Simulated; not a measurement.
# BSiNH (doublet): correlated methods under varied settings at a displaced geometry (v1)

What do other methods and options give for BSiNH (doublet) at this geometry, and how long do they take?

Computed with an electronic-structure code, Gaussian basis. Level: the settings change from run to run.

20 further runs of the same task are left out: 9 that didn't finish, 11 set aside as unsound or not needed.

## (1) What is computed

The geometry is a PBE0/def2-TZVP stationary point (not a proven minimum) with its atoms shifted at random (size 0.040 Å).

4 atoms, charge 0, spin multiplicity 2.

Atoms are counted from 1 here; the program's logs count them from 0.

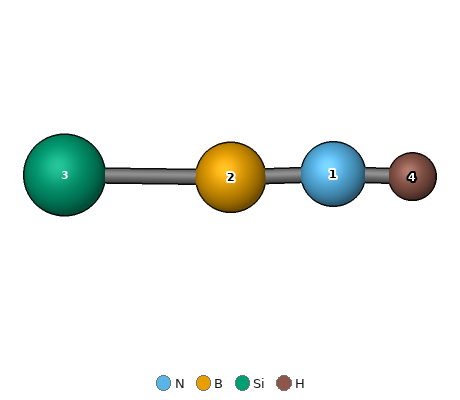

The structure; nitrogen blue, boron amber, silicon teal, hydrogen brown; atoms are numbered from 1 in the order of the file.

## (2) BCCD/6-31G

in.yaml

```yaml
crystal:
  periodic: [false, false, false]
  atoms:
    - {symbol: N, position_ang: [0.002337, -0.001845, 0.894521]}
    - {symbol: B, position_ang: [0.001504, -0.017987, -0.362332]}
    - {symbol: Si, position_ang: [0.049468, 0.041323, -2.395745]}
    - {symbol: H, position_ang: [-0.053309, -0.021491, 1.863557]}
basis:
  gaussian: {orbitals: 6-31G, point_charges: [{charge: -1.00, position_ang: [3.646, -0.585, 0.066]}]}
magnetization: {spin_polarized: true, initial_magnetization: 1}
hamiltonian: {xc: {name: B3LYP}}
correlation: {method: bccd, electrons: valence}
scf: {lower_state_search: light}
```

On the command line:

```
> dft run in.yaml --threads 1 --pin off --events-out ev --progress --plain --max-ram 2393MiB
```

The log of the run:

```text
Functional definition: B3LYP
  name "B3LYP"
  cite "Stephens, Devlin, Chabalowski & Frisch, J. Phys. Chem. 98, 11623 (1994) doi:10.1021/j100096a001"
  cite "Becke, Phys. Rev. A 38, 3098 (1988) doi:10.1103/PhysRevA.38.3098"
  cite "Lee, Yang & Parr, Phys. Rev. B 37, 785 (1988) doi:10.1103/PhysRevB.37.785"
  cite "Vosko, Wilk & Nusair, Can. J. Phys. 58, 1200 (1980) doi:10.1139/p80-159"
  parameter a0 = 0.2
  parameter ax = 0.72
  parameter ac = 0.81
  exchange = (1 - a0 - ax)*slater_x + ax*b88_x + a0*exact_x
  correlation = (1 - ac)*vwn_rpa_c + ac*lyp_c
430 factors; integrals over basis functions are off by at most 1.6e-4 eV
mean field evaluation 1: about -10049.3832 eV, gradient 4.1e1 eV
mean field evaluation 2: about -10049.4500 eV, gradient 4.1e1 eV
mean field evaluation 4: about -10054.0181 eV, gradient 1.8e1 eV
mean field evaluation 8: about -10057.1466 eV, gradient 7.2e-1 eV
mean field evaluation 16: about -10057.1557 eV, gradient 2.4e-3 eV
mean field evaluation 32: about -10057.1557 eV, gradient 2.8e-5 eV
mean field evaluation 64: about -10018.3500 eV, gradient 4.0e1 eV
mean field -10057.15574947 eV, -369.5936568080 hartree, gradient 1.7e-6 eV, S^2 0.752229; 5 other end points of the search recorded, 0 dependent functions left out
7 core orbitals not correlated: weight in the atoms' cores, before any rotation towards them, 1.000 or more for the frozen orbitals, at most 0.000 for the correlated occupied ones
reference -10027.77995816 eV, -368.5141163890 hartree; 7, 6 occupied and 19, 20 virtual orbitals, 430 factors
second order -5.76022886 eV of doubles, -0.27897153 eV of singles
cycle   1  -5.70219793 eV  change    3.2e-1 eV  update   1.3e-1
cycle   2  -5.99879405 eV  change   -3.0e-1 eV  update   6.3e-2
cycle   3  -6.12258797 eV  change   -1.2e-1 eV  update   2.2e-2
cycle   4  -6.15094979 eV  change   -2.8e-2 eV  update   7.8e-3
cycle   5  -6.15353081 eV  change   -2.6e-3 eV  update   2.5e-3
cycle   6  -6.15350921 eV  change    2.2e-5 eV  update   7.9e-4
cycle   7  -6.15341904 eV  change    9.0e-5 eV  update   4.1e-4
cycle   8  -6.15349134 eV  change   -7.2e-5 eV  update   2.5e-4
cycle   9  -6.15350514 eV  change   -1.4e-5 eV  update   1.5e-4
cycle  10  -6.15347237 eV  change    3.3e-5 eV  update   9.5e-5
cycle  11  -6.15347340 eV  change   -1.0e-6 eV  update   7.2e-5
cycle  12  -6.15349048 eV  change   -1.7e-5 eV  update   5.1e-5
cycle  13  -6.15348557 eV  change    4.9e-6 eV  update   3.0e-5
cycle  14  -6.15350202 eV  change   -1.6e-5 eV  update   1.7e-5
cycle  15  -6.15349147 eV  change    1.1e-5 eV  update   9.7e-6
Total energy: -10033.93344963 eV, -368.7402530294 hartree
```

Run time: 8.5 s. Hardware: 1 thread of Intel Xeon at 2.50GHz, shared host.

From the report: ⟨S²⟩ of the determinant 0.752 (pure doublet: 0.75); correlation -6.1535 eV; largest double amplitude 0.07.

## (3) HF/6-31G*

in.yaml

```yaml
crystal:
  periodic: [false, false, false]
  atoms:
    - {symbol: N, position_ang: [0.002337, -0.001845, 0.894521]}
    - {symbol: B, position_ang: [0.001504, -0.017987, -0.362332]}
    - {symbol: Si, position_ang: [0.049468, 0.041323, -2.395745]}
    - {symbol: H, position_ang: [-0.053309, -0.021491, 1.863557]}
basis:
  gaussian: {orbitals: "6-31G*"}
magnetization: {spin_polarized: true, initial_magnetization: 1}
hamiltonian: {xc: hf, pseudopotentials: {relativity: none}}
output: {forces: true, orbitals: {seedname: orbitals}}
```

Launched as before.

The log of the run:

```text
Functional definition: HF
  name "HF"
  cite "Fock, Z. Phys. 61, 126 (1930) doi:10.1007/BF01340294"
  parent pbe
  exchange = exact_x
  correlation = 0
476 factors; integrals over basis functions are off by at most 1.1e-3 eV
mean field evaluation 1: about -10024.9096 eV, gradient 2.7e1 eV
mean field evaluation 2: about -10024.9387 eV, gradient 2.7e1 eV
mean field evaluation 4: about -10028.9534 eV, gradient 2.9e0 eV
mean field evaluation 8: about -10029.0573 eV, gradient 3.1e-3 eV
mean field evaluation 16: about -10029.0573 eV, gradient 1.2e-2 eV
mean field evaluation 32: about -10029.0567 eV, gradient 1.6e-1 eV
mean field evaluation 64: about -10028.4797 eV, gradient 5.5e0 eV
mean field evaluation 96: about -10028.9241 eV, gradient 2.9e0 eV
mean field evaluation 128: about -10029.0454 eV, gradient 8.9e-1 eV
mean field evaluation 160: about -10029.0562 eV, gradient 1.1e-1 eV
mean field evaluation 192: about -10029.0454 eV, gradient 2.5e-1 eV
mean field evaluation 224: about -10029.0578 eV, gradient 9.5e-3 eV
mean field evaluation 256: about -10029.0166 eV, gradient 5.6e-1 eV
mean field evaluation 288: about -10028.4932 eV, gradient 3.1e0 eV
mean field evaluation 320: about -10029.0565 eV, gradient 8.1e-4 eV
mean field evaluation 352: about -10023.9686 eV, gradient 1.2e1 eV
mean field evaluation 384: about -10027.5511 eV, gradient 2.6e0 eV
mean field evaluation 416: about -10025.7060 eV, gradient 4.7e0 eV
mean field evaluation 448: about -10029.0439 eV, gradient 1.1e0 eV
mean field evaluation 480: about -10029.0574 eV, gradient 7.1e-4 eV
mean field -10029.05800732 eV, -368.5610838292 hartree, gradient 2.2e-10 eV, S^2 0.800965; 3 other end points of the search recorded, 0 dependent functions left out
the calculation of the forces begins
reference -10029.05800732 eV, -368.5610838292 hartree; 14, 13 occupied and 37, 38 virtual orbitals, 476 factors
Total energy: -10029.05800732 eV, -368.5610838292 hartree
Atom 0 at     0.002337    -0.001845     0.894521 Å, force    -0.030266    -0.078466    -3.057468 eV/Å
Atom 1 at     0.001504    -0.017987    -0.362332 Å, force     0.056282     0.101351     2.303270 eV/Å
Atom 2 at     0.049468     0.041323    -2.395745 Å, force    -0.013864    -0.023909     0.068013 eV/Å
Atom 3 at    -0.053309    -0.021491     1.863557 Å, force    -0.012152     0.001024     0.686186 eV/Å
Dipole moment:    -0.023747    -0.008921     0.040779 e Å
```

Wall time 17 s (1 thread of Intel Xeon at 2.50GHz, shared host).

From the report: ⟨S²⟩ of the determinant 0.801 (pure doublet: 0.75).

## (4) MRCISD+Q(1,3)/STO-3G

in.yaml

```yaml
crystal:
  periodic: [false, false, false]
  atoms:
    - {symbol: N, position_ang: [0.002337, -0.001845, 0.894521]}
    - {symbol: B, position_ang: [0.001504, -0.017987, -0.362332]}
    - {symbol: Si, position_ang: [0.049468, 0.041323, -2.395745]}
    - {symbol: H, position_ang: [-0.053309, -0.021491, 1.863557]}
basis:
  gaussian: {orbitals: STO-3G}
magnetization: {spin_polarized: false, initial_magnetization: 1}
correlation: {method: fic_mrcisd_q, electrons: outside_noble_gas, active_space: {window: {electrons: 1, orbitals: 3}}}
```

The command is unchanged.

The log of the run:

```text
Functional definition: HF
  name "HF"
  cite "Fock, Z. Phys. 61, 126 (1930) doi:10.1007/BF01340294"
  parent pbe
  exchange = exact_x
  correlation = 0
235 factors; integrals over basis functions are off by at most 9.5e-5 eV
mean field evaluation 1: about -9907.3014 eV, gradient 2.6e1 eV
mean field evaluation 2: about -9907.3248 eV, gradient 2.6e1 eV
mean field evaluation 4: about -9910.1327 eV, gradient 2.6e0 eV
mean field evaluation 8: about -9910.1605 eV, gradient 3.4e-2 eV
mean field evaluation 16: about -9910.1606 eV, gradient 8.5e-3 eV
mean field evaluation 32: about -9910.1558 eV, gradient 6.3e-1 eV
mean field evaluation 64: about -9910.1620 eV, gradient 7.4e-2 eV
mean field -9910.16061454 eV, -364.1916852364 hartree, gradient 6.6e-6 eV, S^2 0.750000; 5 other end points of the search recorded, 0 dependent functions left out
reference -9910.16061454 eV, -364.1916852364 hartree; 14, 13 occupied and 6, 7 virtual orbitals, 235 factors
state -9910.16061454 eV, -364.1916852364 hartree
contracted CI cycle   1: correlation 0.00000000 eV, 0.0000000000 hartree, residual 1.43e1 eV
contracted CI cycle   2: correlation -3.65078979 eV, -0.1341640502 hartree, residual 3.55e0 eV
contracted CI cycle   3: correlation -3.99817985 eV, -0.1469303993 hartree, residual 1.26e0 eV
contracted CI cycle   4: correlation -4.04551394 eV, -0.1486698952 hartree, residual 3.84e-1 eV
contracted CI cycle   5: correlation -4.04944030 eV, -0.1488141861 hartree, residual 9.19e-2 eV
contracted CI cycle   6: correlation -4.04965688 eV, -0.1488221452 hartree, residual 3.09e-2 eV
contracted CI cycle   7: correlation -4.04968276 eV, -0.1488230965 hartree, residual 1.30e-2 eV
contracted CI cycle   8: correlation -4.04968763 eV, -0.1488232753 hartree, residual 4.33e-3 eV
contracted CI cycle   9: correlation -4.04968810 eV, -0.1488232928 hartree, residual 1.32e-3 eV
state -9910.16061454 eV, -364.1916852364 hartree; corrected -9914.64341962 eV, -364.3564252842 hartree
WARN: 2 active orbitals are nearly empty or full. The corrections depend on them more than the energy does, and are more stable in an active space without them
Total energy: -9914.64341962 eV, -364.3564252842 hartree
```

It took 3.1 s on 1 thread of Intel Xeon at 2.50GHz, shared host.

From the report: 3 determinants; active occupations 1.00, 0.00, 0.00. The report marks this result as in doubt.

## (5) HF/cc-pVDZ

Changes to in.yaml since step 4:

```diff
@@ -8,4 +8,5 @@
 basis:
-  gaussian: {orbitals: STO-3G}
+  gaussian: {orbitals: cc-pVDZ}
 magnetization: {spin_polarized: false, initial_magnetization: 1}
-correlation: {method: fic_mrcisd_q, electrons: outside_noble_gas, active_space: {window: {electrons: 1, orbitals: 3}}}
+hamiltonian: {xc: hf, pseudopotentials: {relativity: none}}
+output: {forces: true, orbitals: {seedname: orbitals}}
```

Launched as before.

The log of the run:

```text
Functional definition: HF
  name "HF"
  cite "Fock, Z. Phys. 61, 126 (1930) doi:10.1007/BF01340294"
  parent pbe
  exchange = exact_x
  correlation = 0
498 factors; integrals over basis functions are off by at most 1.2e-3 eV
mean field evaluation 1: about -10025.1791 eV, gradient 3.9e1 eV
mean field evaluation 2: about -10025.2467 eV, gradient 3.9e1 eV
mean field evaluation 4: about -10029.5333 eV, gradient 5.2e0 eV
mean field evaluation 8: about -10029.6878 eV, gradient 2.9e-1 eV
mean field evaluation 16: about -10029.6886 eV, gradient 3.9e-3 eV
mean field evaluation 32: about -10029.6886 eV, gradient 2.1e-5 eV
mean field evaluation 64: about -10029.6778 eV, gradient 7.1e-1 eV
mean field evaluation 96: about -10029.6885 eV, gradient 8.1e-3 eV
mean field evaluation 128: about -10025.2745 eV, gradient 4.2e0 eV
mean field evaluation 160: about -10029.6886 eV, gradient 7.9e-4 eV
mean field -10029.68864244 eV, -368.5842592426 hartree, gradient 3.1e-10 eV, S^2 0.750000; 4 other end points of the search recorded, 0 dependent functions left out
the calculation of the forces begins
reference -10029.68864244 eV, -368.5842592426 hartree; 14, 13 occupied and 37, 38 virtual orbitals, 498 factors
Total energy: -10029.68864244 eV, -368.5842592426 hartree
Atom 0 at     0.002337    -0.001845     0.894521 Å, force    -0.004059    -0.064714    -3.041212 eV/Å
Atom 1 at     0.001504    -0.017987    -0.362332 Å, force     0.049369     0.093713     2.168056 eV/Å
Atom 2 at     0.049468     0.041323    -2.395745 Å, force    -0.011960    -0.021344    -0.044969 eV/Å
Atom 3 at    -0.053309    -0.021491     1.863557 Å, force    -0.033350    -0.007655     0.918125 eV/Å
Dipole moment:    -0.019334    -0.011835     0.011689 e Å
```

It took 9 s on 1 thread of Intel Xeon at 2.50GHz, shared host.

[end of part 1 of 2]
